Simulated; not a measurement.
# Ru on the Li site in LiF: how the atoms around it move

Ru on the Li site in LiF, a crystal with space group Fm3̄m: charge state +3, in a supercell of 54 atoms. The atoms were relaxed with PBEsol.

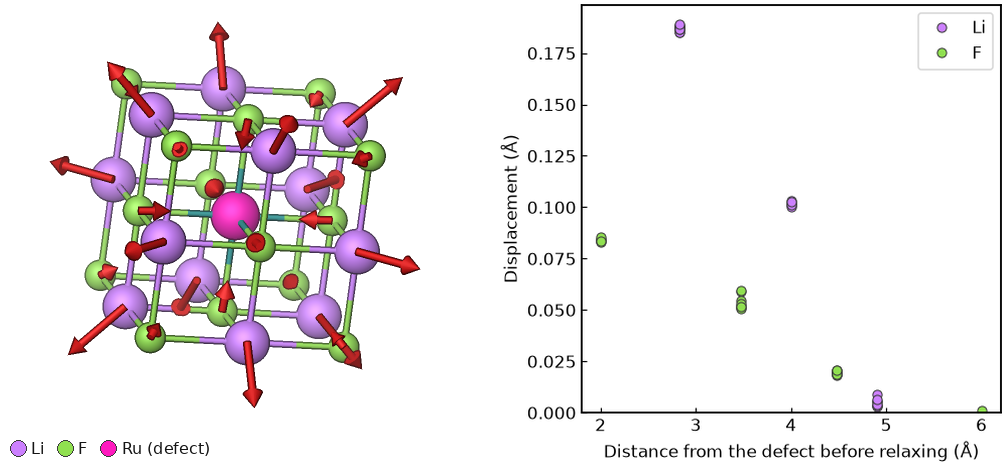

Left: the surroundings of the defect before relaxing, with arrows 8 times as long as the displacements. Right: how far each other atom moves.

The nearest neighbours of the Ru atom are six F. Their distance from it shrinks from 2.00 to 1.92 Å on average. The largest displacement of another atom is 0.19 Å; beyond 4.2 Å, half the shortest distance between a defect and its periodic image, no atom moves by more than 0.03 Å.

Cost of the run (relaxation of atoms, PBEsol, Li26RuF27, 54 atoms, charge +3, k-mesh 1×1×1, cutoff 420 eV): 39 s of wall time on 4 threads of Arm Neoverse V2, shared host.
